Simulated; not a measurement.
# AcBr3: band edges against volume

How does the volume move the gap of AcBr3?

Method: DFT PBEsol, scalar-relativistic, plane waves, PAW.

The database entry behind the starting cell is an old determination (1948), so it need not match the best structure at ambient conditions.

## 1. The starting structure

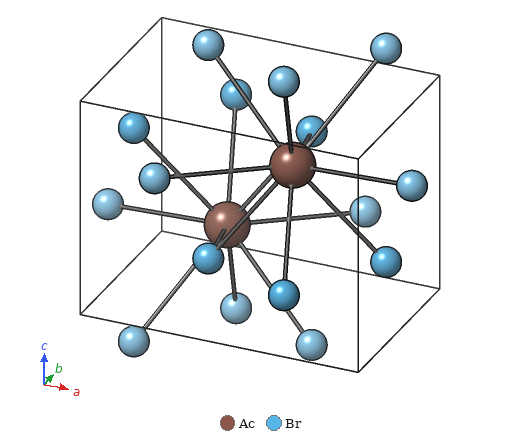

The starting structure, seen slightly off an axis (actinium brown, bromine blue). Some periodic images of atoms are drawn too.

## 2. The cell as tabulated

The cell keeps its given size, so that the results do not carry the functional's error in volume. The ions relax in it.

Contents of input.yaml:

```yaml
crystal:
  lattice:
    - [8.07, 0.0, 0.0]
    - [-4.035, 6.988825, 0.0]
    - [0.0, 0.0, 4.69]
  atoms:
    - { symbol: Ac, position: [0.333333, 0.666667, 0.25] }
    - { symbol: Ac, position: [0.666667, 0.333333, 0.75] }
    - { symbol: Br, position: [0.375, 0.292, 0.25] }
    - { symbol: Br, position: [0.083, 0.375, 0.75] }
    - { symbol: Br, position: [0.708, 0.083, 0.25] }
    - { symbol: Br, position: [0.625, 0.708, 0.75] }
    - { symbol: Br, position: [0.917, 0.625, 0.25] }
    - { symbol: Br, position: [0.292, 0.917, 0.75] }
kpoints:
  mp_grid: { grid: [3, 3, 6] }
hamiltonian:
  xc: pbesol
scf:
  occupations: { method: gaussian, width: 0.02 }
output:
  forces: true
  stress: true
  eigenvalues: true
  populations: true
relax:
  adjacent_minimum: "off"
  f_tol: 0.001
  max_steps: 60
```

Launch:

```sh
$ dft run input.yaml --threads 4 --pin off --max-ram 9216MiB --backend cpu --events-out ev --progress --plain --runs-dir out
```

Numbers of over 12 decimals in the logs are rounded to 6 here.

What it wrote:

```text
Warning: the atoms were moved onto the symmetric positions of the space group found under crystal.symmetry.tolerance 1.0e-5 (fractional; no operation is sought that the atoms, as they stand in a round, miss by more than twice it, and no atom is moved by as much as it), and the run uses the moved positions. Before a round's move an operation carried an atom to 8.07e-6 Å from where it should land, the largest such dist [...]
Warning: output.stress: scf.convergence.dr2_threshold = 1e-9 eV (the default of a walk held to its f_tol) is looser than the 8e-10 eV advised for a printed stress (1e-10 eV for each atom of the cell: 8). What an SCF threshold leaves in a stress goes as its square root, and in the free energy as the threshold itself, and one threshold admits the most on a small cell: [figures from the program's tests cut] Every solve  [...]
Ac: projections on atomic orbitals take those of the free atom [Xe 4f14] 5d10 5f0 6s2 6p6 6d1 7s2, of charge +0.00 (hamiltonian.pseudopotentials.projection_atoms); the dataset's partial waves leave at most 8.6e-6 of an orbital's norm unspanned inside its sphere
Engine: dft, aarch64-unknown-linux-gnu
Pseudopotentials: kind: paw
Pseudopotential: Ac, paw, valence charge 21, recommended cutoff 590 eV (normal), Ac.paw
Pseudopotential: Br, paw, valence charge 7, recommended cutoff 420 eV (normal), Br.paw
Functional definition: PBEsol
  exchange = pbesol_x
  correlation = pbesol_c
Crystal: 8 atoms, lattice volume = 264.515 Å³
Basis set: ecut = 590 eV, 8635 PW (Γ), exchange–correlation on 144×144×90 points (8 copies of the dense FFT grid, shifted against one another)
Bands: 51, of which v1, the nominal top of the filled ones, is band 42 counted from 1 (41 counted from 0)
Symmetry: 12 space group operations
Space group: P63/m (ITA 176), of the structure as read, at distance tolerance 6.4e-5 Å
k-points: 12 of 54
Non-local potential: Ac, projectors of the file, l = 0: 3, l = 1: 3, l = 2: 3, l = 3: 3
Non-local potential: Br, projectors of the file, l = 0: 2, l = 1: 2, l = 2: 2
PAW form: soft (Blöchl's): semilocal exchange-correlation on the pseudo side does not see the compensation charge
PAW frozen core: Ac, regenerated for the run's functional, and the local potential with it (the file was generated under x = pbe(κ = 0.804, μ = 0.219515), c = pbe(β = 0.066725))
PAW frozen core: Br, regenerated for the run's functional, and the local potential with it (the file was generated under x = pbe(κ = 0.804, μ = 0.219515), c = pbe(β = 0.066725))
PAW one-centre angular grid: Ac, 590 points (default); XC on 64 Gauss nodes
PAW one-centre angular grid: Br, 110 points (default); XC on 64 Gauss nodes
Initial density: superposition of atomic densities (chi_scale 0.1, normalization cell, long waves kept (reshape's long-wave potential 0.07 eV rms))
Initial wavefunctions: pseudopotential atomic-orbital guess
Functional: x = pbesol(κ = 0.804, μ = 0.123457), c = pbesol(β = 0.046)
SCF iter   1: F=—  HF=-48160.373046 eV  |F-HF|=—  |Δ(HF+E_count)|=         —  Δρ=6.12e-2  dr2=3.38e1  ethr=3.10e-3  ⟨swp⟩=19.3  Hψ=4519  notcnv=0
preconditioner: auto → Resta (q_TF=auto, 2.254 Å⁻¹)  ε∞=4.6  [insulator: Δε(μ)=1.895 eV  Ē_g=9.265 eV  σ=0.020 eV  W_gap=1.00  n_scr=56 (ndim 8)  ℏωp=17.7 eV  f_vac=0.064  D(μ)=0.00/eV (n_scr^D=0)  ε∞_Penn≈4.6]
SCF iter   2: F=—  HF=-48152.922724 eV  |F-HF|=—  |Δ(HF+E_count)|=    7.45e0  Δρ=1.51e-2  dr2=1.70e0  ethr=3.10e-3  ⟨swp⟩=8.4  Hψ=2110  notcnv=0  defer=55
SCF iter   3: F=—  HF=-48152.430421 eV  |F-HF|=—  |Δ(HF+E_count)|=   4.92e-1  Δρ=7.26e-3  dr2=3.17e-1  ethr=2.02e-3  ⟨swp⟩=6.2  Hψ=1159  notcnv=0  defer=51
SCF iter   4: F=—  HF=-48152.337575 eV  |F-HF|=—  |Δ(HF+E_count)|=   9.28e-2  Δρ=1.61e-3  dr2=9.70e-3  ethr=3.77e-4  ⟨swp⟩=6.1  Hψ=1247  notcnv=0  defer=53
SCF iter   5: F=—  HF=-48152.343522 eV  |F-HF|=—  |Δ(HF+E_count)|=   5.95e-3  Δρ=4.35e-4  dr2=1.45e-3  ethr=1.15e-5  ⟨swp⟩=5.2  Hψ=1099  notcnv=0  defer=49
SCF iter   6: F=—  HF=-48152.345368 eV  |F-HF|=—  |Δ(HF+E_count)|=   1.85e-3  Δρ=1.33e-4  dr2=9.95e-5  ethr=1.73e-6  ⟨swp⟩=2.8  Hψ=922  notcnv=0  defer=48
SCF iter   7: F=—  HF=-48152.345482 eV  |F-HF|=—  |Δ(HF+E_count)|=   1.15e-4  Δρ=5.15e-5  dr2=1.46e-5  ethr=1.18e-7  ⟨swp⟩=2.4  Hψ=1009  notcnv=0  defer=47
SCF iter   8: F=—  HF=-48152.345497 eV  |F-HF|=—  |Δ(HF+E_count)|=   1.46e-5  Δρ=1.51e-5  dr2=1.71e-6  ethr=1.74e-8  ⟨swp⟩=3.4  Hψ=1040  notcnv=0  defer=47
SCF iter   9: F=-48152.345498 eV  HF=-48152.345498 eV  |F-HF|=2.17e-8  |Δ(HF+E_count)|=   1.20e-6  Δρ=2.95e-6  dr2=5.21e-8  ethr=1.19e-10  ⟨swp⟩=23.2  Hψ=5121  notcnv=0
SCF 1 converged in 9 iterations: F = -48152.345498 eV  dr2 = 5.21e-8
  greatest PAW one-centre occupation: 0.994 electrons in one spin orbital (limit 2), on the Ac atom at site 1 (counted from 0), in its partial waves of l = 2
relax step   1: F+E_penalty+E_count = -48152.34549827 eV  Δ(F+E_penalty+E_count) = +0.000e0 eV  max|allowed force component| = 3.205e-1 eV/Å  Δτ_max = 0.0000 Å  (9 SCF iters, dr2 threshold 1.00e-7 eV, accepted)
Initial density: handed on by an earlier stage of this run
Initial wavefunctions: those handed on with the density
iter 1 solved again at ethr=3.83e-5 eV; its pass at ethr=3.10e-3 eV (dr2=3.22e-2 eV) is discarded
SCF iter   1: F=—  HF=-48152.438213 eV  |F-HF|=—  |Δ(HF+E_count)|=         —  Δρ=2.65e-3  dr2=3.05e-2  ethr=3.83e-5  ⟨swp⟩=3.9  Hψ=2472  notcnv=0  defer=27
preconditioner: auto → Resta (q_TF=auto, 2.254 Å⁻¹)  ε∞=3.3  [insulator: Δε(μ)=4.012 eV  Ē_g=11.537 eV  σ=0.020 eV  W_gap=1.00  n_scr=56 (ndim 8)  ℏωp=17.7 eV  f_vac=0.101  D(μ)=0.00/eV (n_scr^D=0)  ε∞_Penn≈3.3]
SCF iter   2: F=—  HF=-48152.430387 eV  |F-HF|=—  |Δ(HF+E_count)|=   7.83e-3  Δρ=1.28e-3  dr2=6.65e-3  ethr=3.64e-5  ⟨swp⟩=2.2  Hψ=853  notcnv=0  defer=27
SCF iter   3: F=—  HF=-48152.428703 eV  |F-HF|=—  |Δ(HF+E_count)|=   1.68e-3  Δρ=2.56e-4  dr2=2.99e-4  ethr=7.91e-6  ⟨swp⟩=2.4  Hψ=909  notcnv=0  defer=27
SCF iter   4: F=—  HF=-48152.428591 eV  |F-HF|=—  |Δ(HF+E_count)|=   1.12e-4  Δρ=5.01e-5  dr2=1.87e-5  ethr=3.56e-7  ⟨swp⟩=2.8  Hψ=1010  notcnv=0  defer=27
SCF iter   5: F=-48152.428616 eV  HF=-48152.428612 eV  |F-HF|=3.45e-6  |Δ(HF+E_count)|=   2.09e-5  Δρ=1.70e-5  dr2=1.49e-6  ethr=7.64e-9  ⟨swp⟩=17.9  Hψ=3318  notcnv=0
SCF 2 converged in 5 iterations: F = -48152.428616 eV  dr2 = 1.49e-6
relax step   2: F+E_penalty+E_count = -48152.42861586 eV  Δ(F+E_penalty+E_count) = -8.312e-2 eV  max|allowed force component| = 4.517e-2 eV/Å  Δτ_max = 0.0971 Å  (5 SCF iters, dr2 threshold 6.42e-6 eV, accepted)
SCF iter   1: F=—  HF=-48152.430345 eV  |F-HF|=—  |Δ(HF+E_count)|=         —  Δρ=3.13e-4  dr2=3.89e-4  ethr=4.75e-6  ⟨swp⟩=4.1  Hψ=1491  notcnv=0  defer=29
preconditioner: auto → Resta (q_TF=auto, 2.254 Å⁻¹)  ε∞=3.3  [insulator: Δε(μ)=4.023 eV  Ē_g=11.540 eV  σ=0.020 eV  W_gap=1.00  n_scr=56 (ndim 8)  ℏωp=17.7 eV  f_vac=0.098  D(μ)=0.00/eV (n_scr^D=0)  ε∞_Penn≈3.3]
SCF iter   2: F=—  HF=-48152.430265 eV  |F-HF|=—  |Δ(HF+E_count)|=   8.04e-5  Δρ=1.54e-4  dr2=8.03e-5  ethr=4.63e-7  ⟨swp⟩=2.0  Hψ=894  notcnv=0  defer=29
SCF iter   3: F=—  HF=-48152.430091 eV  |F-HF|=—  |Δ(HF+E_count)|=   1.74e-4  Δρ=3.24e-5  dr2=3.61e-6  ethr=9.56e-8  ⟨swp⟩=2.0  Hψ=807  notcnv=0  defer=29
SCF iter   4: F=—  HF=-48152.430092 eV  |F-HF|=—  |Δ(HF+E_count)|=   1.03e-7  Δρ=5.77e-6  dr2=1.51e-7  ethr=4.30e-9  ⟨swp⟩=2.0  Hψ=900  notcnv=0  defer=29
SCF iter   5: F=-48152.430092 eV  HF=-48152.430092 eV  |F-HF|=2.09e-8  |Δ(HF+E_count)|=   7.70e-8  Δρ=1.73e-6  dr2=2.31e-8  ethr=1.52e-10  ⟨swp⟩=14.8  Hψ=3127  notcnv=0
SCF 3 converged in 5 iterations: F = -48152.430092 eV  dr2 = 2.31e-8
relax step   3: F+E_penalty+E_count = -48152.43009163 eV  Δ(F+E_penalty+E_count) = -1.476e-3 eV  max|allowed force component| = 1.150e-3 eV/Å  Δτ_max = 0.0111 Å  (5 SCF iters, dr2 threshold 1.27e-7 eV, accepted)
[...]
relax step   4: F+E_penalty+E_count = -48152.43009164 eV  Δ(F+E_penalty+E_count) = -6.585e-9 eV  max|allowed force component| = 1.147e-3 eV/Å  Δτ_max = 0.0000 Å  (3 SCF iters, accepted)
SCF iter   1: F=—  HF=-48152.430095 eV  |F-HF|=—  |Δ(HF+E_count)|=         —  Δρ=7.82e-6  dr2=1.44e-7  ethr=2.99e-9  ⟨swp⟩=2.8  Hψ=1234  notcnv=0
SCF iter   2: F=—  HF=-48152.430093 eV  |F-HF|=—  |Δ(HF+E_count)|=   2.21e-6  Δρ=4.49e-6  dr2=5.07e-8  ethr=1.72e-10  ⟨swp⟩=1.9  Hψ=842  notcnv=0
SCF iter   3: F=-48152.430093 eV  HF=-48152.430093 eV  |F-HF|=1.16e-10  |Δ(HF+E_count)|=   3.99e-9  Δρ=4.42e-7  dr2=5.13e-10  ethr=1.19e-12  ⟨swp⟩=8.8  Hψ=3345  notcnv=0
SCF 5 converged in 3 iterations: F = -48152.430093 eV  dr2 = 5.13e-10
relax step   5: F+E_penalty+E_count = -48152.43009265 eV  Δ(F+E_penalty+E_count) = -1.013e-6 eV  max|allowed force component| = 4.163e-5 eV/Å  Δτ_max = 0.0003 Å  (3 SCF iters, accepted)
SCF converged after 3 iterations
Free energy (F): -48152.430093 eV
Harris-Foulkes:  -48152.430093 eV  (|F-HF|=1.16e-10)
Internal energy: -48152.430093 eV  (E = F + TS)
E sigma→0 (E₀):  -48152.430093 eV
Fermi energy:    7.009444 eV
--- Per-component energies (eV) ---
  E_band       = -1540.920750
  E_kinetic    = 1596.386665
  E_local      = -10074.540579  (includes V_loc(G=0)·N_el)
  E_nonlocal   = 1691.478795
  E_hartree    = 3632.359665
  E_xc         = -2799.697490
  E_vxc        = -1074.458203  (∫ρ·V_xc dr)
  E_paw        = -36175.098553  (= ΣΔE_a)
  E_vpaw       = -944.508769  (= ΣTr[D̂ρ^β])
  E_aug_tail   = 0.001582  (compensation charges beyond the density's cutoff)
  E_ewald      = -6024.349417
  E_core_change = 1.029240  (= ΣΔE_core)
  E_smearing   = -0.000000  (= −TS)
  E_closure    = 0.000000  (closes the sum)
  Σ components = -48152.430093   (vs F -48152.430093, Δ=0.00e0)
--- Forces (eV/Å), atoms counted from 1 ---
  atom   1  Ac    -0.00000000     0.00000000     0.00000000
  atom   2  Ac     0.00000000    -0.00000000     0.00000000
  atom   3  Br     0.00002799    -0.00003192     0.00000000
  atom   4  Br     0.00004163     0.00000828     0.00000000
  atom   5  Br     0.00001365     0.00004020     0.00000000
  atom   6  Br    -0.00002799     0.00003192     0.00000000
  atom   7  Br    -0.00004163    -0.00000828     0.00000000
  atom   8  Br    -0.00001365    -0.00004020     0.00000000
  max |Σ_I F_I| component: 1.16e-18 eV/Å
--- Stress (GPa, compression-positive) ---
       -0.330177       0.000000       0.000000
       -0.000000      -0.330177       0.000000
        0.000000       0.000000      -0.585003
  P = ⅓ Tr σ = -0.4151 GPa (-4.151 kbar)
--- Band table (eV; the first three rows and the last of 12) ---
  k-point 0: bands = [... 38 lower, 4.4781, 4.9399, 4.9989, 4.9989, 9.0199, 9.6353, 9.6353, 9.7746, ... 5 higher]
  k-point 1: bands = [... 38 lower, 4.4384, 4.4879, 4.8380, 4.8380, 9.2208, 9.5997, 9.5997, 10.2247, ... 5 higher]
  k-point 2: bands = [... 38 lower, 4.3309, 4.3309, 4.6279, 4.6279, 9.6932, 9.8291, 9.8291, 10.3780, ... 5 higher]
  k-point 11: bands = [... 38 lower, 4.5777, 4.5777, 4.6954, 4.6954, 10.3637, 10.3637, 10.4210, 10.4210, ... 5 higher]
--- Relaxed structure (5 steps of the walk, 5 accepted, 0 SCFs on fresh bases) ---
  F+E_penalty+E_count = -48152.43009265 eV   max|allowed force component| = 4.163e-5 eV/Å
  atoms:
    - { symbol: Ac, position: [0.333333, 0.666667, 0.25] }
    - { symbol: Ac, position: [0.666667, 0.333333, 0.75] }
    - { symbol: Br, position: [0.386838, 0.301080, 0.25] }
    - { symbol: Br, position: [0.085758, 0.386838, 0.75] }
    - { symbol: Br, position: [0.698920, 0.085758, 0.25] }
    - { symbol: Br, position: [0.613162, 0.698920, 0.75] }
    - { symbol: Br, position: [0.914242, 0.613162, 0.25] }
    - { symbol: Br, position: [0.301080, 0.914242, 0.75] }
--- Löwdin populations: 8 sites ---
  site symbol       q [e]
     0     Ac     20.8879
     1     Ac     20.8879
     2     Br      7.0124
     3     Br      7.0124
     4     Br      7.0124
     5     Br      7.0124
     6     Br      7.0124
     7     Br      7.0124
  spilling = 0.001783 (of n_electrons = 84.000000)
```

Wall time 26 s (4 threads of Arm Neoverse V1, shared host); peak memory 1.3 GiB; 99 s of CPU time.

Step by step:

| step | energy less that of the first step (eV) | largest force component (eV/Å) |
| --- | --- | --- |
| 1 | 0.0000 | 0.3205 |
| 2 | -0.0831 | 0.0452 |
| 3 | -0.0846 | 0.0011 |
| 4 | -0.0846 | 0.0011 |
| 5 | -0.0846 | 0.0000 |

Forces are held to the 12 operations that the run works with; a distortion that breaks them can't arise in this run.

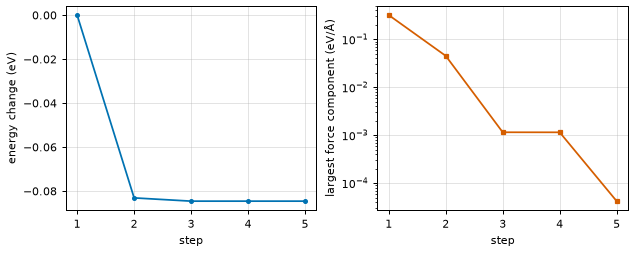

Energy and largest force along the relaxation.

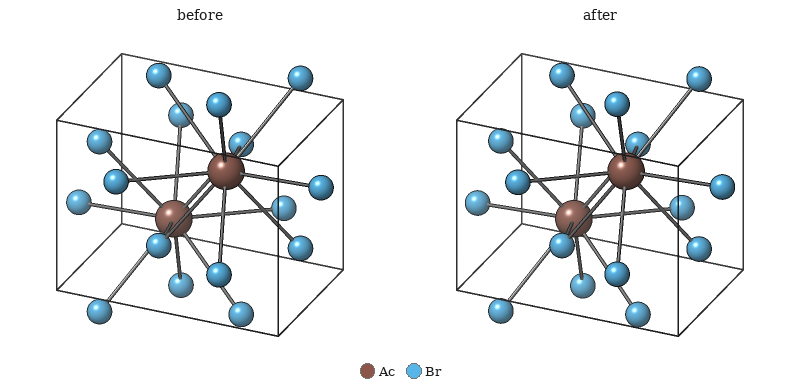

The structure before and after the relaxation, drawn at the same scale.

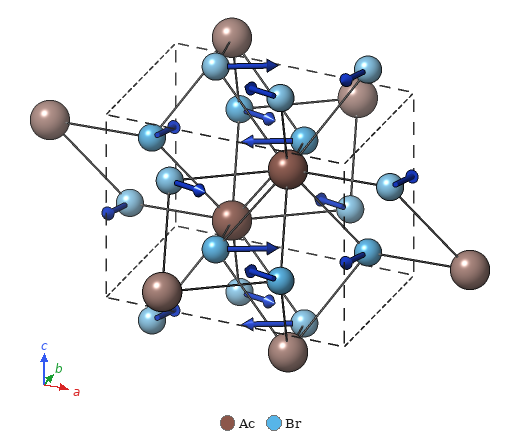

Displacements in the relaxation, exaggerated; the longest in the cell stands for 0.09 Å. Some periodic images of atoms are drawn too.

The atoms that moved most (Å):

| atom | dx | dy | dz | length |
| --- | --- | --- | --- | --- |
| Br5 | -0.084 | 0.019 | 0.000 | 0.087 |
| Br8 | 0.084 | -0.019 | 0.000 | 0.087 |
| Br7 | 0.026 | -0.083 | 0.000 | 0.087 |
| Br3 | 0.059 | 0.063 | 0.000 | 0.087 |
| Br6 | -0.059 | -0.063 | 0.000 | 0.087 |
| Br4 | -0.026 | 0.083 | 0.000 | 0.087 |

This step gave:

* free energy: -48152.4301 eV
* pressure: -0.4151 GPa
* energy per atom: -6019.0538 eV
* volume per atom: 33.06 Å³/atom
* VBM k: 0, 0, 0
* CBM k: 0, 0, 0
* gap on the ground-state mesh: 4.021 eV
* direct gap on the ground-state mesh: 4.021 eV

The relaxation ends 11 meV an atom lower, with a largest force component of 4.2e-5 eV/Å.

## 3. Curvature at the band edges

The curvature is taken from levels at small steps around each extremum, in 13 directions and at two step lengths.

Contents of input.yaml:

```yaml
crystal:
  lattice:
    - [8.0699999951, 0.0, 0.0]
    - [-4.0349999975, 6.9888250043, 0.0]
    - [0.0, 0.0, 4.69]
  atoms:
    - { symbol: Ac, position: [0.3333333333, 0.6666666667, 0.25] }
    - { symbol: Ac, position: [0.6666666667, 0.3333333333, 0.75] }
    - { symbol: Br, position: [0.3868378523, 0.301079686, 0.25] }
    - { symbol: Br, position: [0.0857581664, 0.3868378523, 0.75] }
    - { symbol: Br, position: [0.698920314, 0.0857581664, 0.25] }
    - { symbol: Br, position: [0.6131621477, 0.698920314, 0.75] }
    - { symbol: Br, position: [0.9142418336, 0.6131621477, 0.25] }
    - { symbol: Br, position: [0.301079686, 0.9142418336, 0.75] }
kpoints:
  mp_grid: { grid: [3, 3, 6] }
hamiltonian:
  xc: pbesol
scf:
  occupations: { method: gaussian, width: 0.01 }
  n_extra_bands: 14
output:
  eigenvalues: true
  eigenstates:
    kpoints:
      - [0.0, 0.0, 0.0]
      - [0.010275043, -0.005137522, 0.0]
      - [0.0, 0.008898448, 0.0]
      - [0.0, 0.0, 0.005971493]
      - [0.007265553, 0.002659377, 0.0]
      - [0.007265553, -0.00992493, 0.0]
      - [0.007265553, -0.003632776, 0.004222484]
      - [0.007265553, -0.003632776, -0.004222484]
      [... 151 more points cut here ...]
checkpoint:
  read: start.run
  write: ck
  compress: false
  write_wavefunctions: false
  write_every: 100000
```

What it wrote:

```text
Warning: checkpoint.read: basis.xc_grid differs: saved 2, current 1 (points along each axis for each point of the dense box; where the key is left out runs that use forces, runs that use the stress, dielectric runs by a finite field, finite-displacement phonons, runs of phonons.displacement_patterns under a GGA or a meta-GGA, phonons by method: dfpt, dielectric runs by the response, runs on support functions, runs on [...]
[...]
Crystal: 8 atoms, lattice volume = 264.515 Å³
Basis set: ecut = 590 eV, 8635 PW (Γ)
Bands: 56, of which v1, the nominal top of the filled ones, is band 42 counted from 1 (41 counted from 0)
Symmetry: 12 space group operations
[...]
k-points: 12 of 54
[...]
SCF iter   1: F=—  HF=-48152.430235 eV  |F-HF|=—  |Δ(HF+E_count)|=         —  Δρ=1.37e-6  dr2=3.13e-9  ethr=2.90e-7  ⟨swp⟩=8.4  Hψ=6828  notcnv=0  defer=9
eigensolver tolerance schedule: the retry pair's looser diagonalisation over-reported the residual by 78032.89 of it (diagonalisation noise at an unbounded share of the residual, at the tolerance the schedule requests for it); recorded, not acted on — ethr = c·dr2/N_el stays at c = 1.0e-1
[...]
SCF iter   2: F=—  HF=-48152.430090 eV  |F-HF|=—  |Δ(HF+E_count)|=   1.45e-4  Δρ=7.67e-7  dr2=1.33e-9  ethr=3.72e-12  ⟨swp⟩=16.8  Hψ=4402  notcnv=0
SCF iter   3: F=-48152.430090 eV  HF=-48152.430090 eV  |F-HF|=2.76e-10  |Δ(HF+E_count)|=  2.18e-10  Δρ=5.15e-7  dr2=5.52e-10  ethr=1.59e-12  ⟨swp⟩=1.0  Hψ=1401  notcnv=0
SCF 1 converged in 3 iterations: F = -48152.430090 eV  dr2 = 5.52e-10
[...]
NSCF: frozen V_eff on 159 k-points
SCF converged after 3 iterations
Free energy (F): -48152.430090 eV
[...]
Internal energy: -48152.430090 eV  (E = F + TS)
E sigma→0 (E₀):  -48152.430090 eV
Fermi energy:    7.009419 eV
[...]
--- Band table (eV; the first three rows and the last of 12) ---
  k-point 0: bands = [... 38 lower, 4.4781, 4.9399, 4.9989, 4.9989, 9.0199, 9.6353, 9.6353, 9.7746, ... 10 higher]
  k-point 1: bands = [... 38 lower, 4.4384, 4.4879, 4.8380, 4.8380, 9.2208, 9.5998, 9.5998, 10.2247, ... 10 higher]
  k-point 2: bands = [... 38 lower, 4.3309, 4.3309, 4.6279, 4.6279, 9.6932, 9.8291, 9.8291, 10.3780, ... 10 higher]
  k-point 11: bands = [... 38 lower, 4.5777, 4.5777, 4.6954, 4.6954, 10.3637, 10.3637, 10.4210, 10.4210, ... 10 higher]
```

It took 66 s on 4 threads; peak memory 2.6 GiB.

Reading the cycles: dr2 is the Hartree energy of the density residual (eV), the measure of convergence; HF is the Harris–Foulkes estimate of the energy, which meets the free energy F at convergence.

This step gave:

* gap: 4.021 eV
* least direct gap at the extrema: 4.021 eV

Principal masses from central differences at 0.008 and 0.03 1/Å; none where several bands meet, where no mass tensor could be fitted or where the gap at the point is too small for a parabola. Band extrema:

| band | point | k1 | k2 | k3 | valleys in the zone | degeneracy | E - E_VBM (eV) | direct gap there (eV) | m1 (m_e) | m2 (m_e) | m3 (m_e) | DOS mass of one valley (m_e) | conductivity mass (m_e) | non-parabolicity (1/eV) |
| --- | --- | --- | --- | --- | --- | --- | --- | --- | --- | --- | --- | --- | --- | --- |
| conduction | Γ | 0 | 0 | 0 | 1 | 1 | 4.021 | 4.021 | 0.741 | 0.741 | 0.842 | 0.773 | 0.772 | - |
| valence | Γ | 0 | 0 | 0 | 1 | 2 | 0 | 4.021 | - | - | - | - | - | - |
| valence | M | 0 | -0.5 | 0 | 3 | 1 | -0.0032 | 4.355 | 1.11 | 1.25 | 3.24 | 1.65 | 1.49 | - |

Cartesian directions of the cell. Directional masses, by row:

| band | point | branch from the edge | offset from the edge (eV) | m along 100 (m_e) | m along 010 (m_e) | m along 001 (m_e) | m along 110 (m_e) | m along 101 (m_e) | m along 011 (m_e) | m along 111 (m_e) |
| --- | --- | --- | --- | --- | --- | --- | --- | --- | --- | --- |
| conduction | Γ | 1 | 0 | 0.741 | 0.741 | 0.842 | 0.741 | 0.788 | 0.788 | 0.772 |
| valence | Γ | 1 | 0 | 5.67 | 5.7 | 1.06 | 5.67 | 1.78 | 1.78 | 2.31 |
| valence | Γ | 2 | 0 | 0.404 | 0.404 | 1.06 | 0.404 | 0.588 | 0.588 | 0.511 |
| valence | Γ | 3 | 0.059 | 1.11 | 1.11 | 0.343 | 1.11 | 0.522 | 0.522 | 0.582 |
| valence | M | 1 | 0 | 1.13 | 3.11 | 1.25 | 1.44 | 1.18 | 1.78 | 1.37 |

The band alignment (eV, zero at the valence-band maximum):

|  | energy (eV) |
| --- | --- |
| conduction Γ | 4.02 |
| valence Γ | 0.00 |
| valence Γ | 0.00 |
| valence Γ | -0.06 |
| valence M | 0.00 |

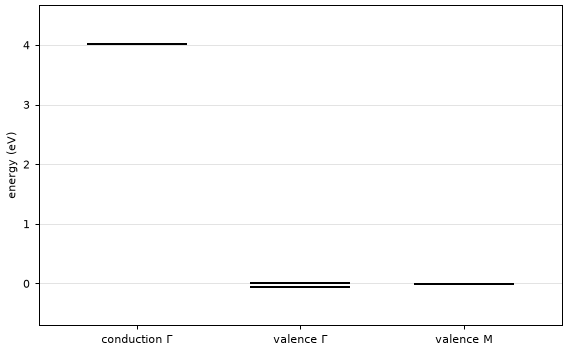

Band alignment.

The refined gap is 4.021 eV, within a few meV of the value on the ground-state mesh. Spin–orbit coupling is left out, and with these heavy atoms it can move the edges and change the masses.

[end of part 1 of 4]

[Launcher and loader lines and one remark on files are left out of these logs.]

[Logs are printed without paths, hosts, clocks, repeated set-up lines and the standing remarks that a program may print on its own settings, such as how far it seeks lower states.]

[Hosts, paths, dates, database ids (printed as entryN), source tags and the programs' standing remarks are cut or masked in the printed files.]
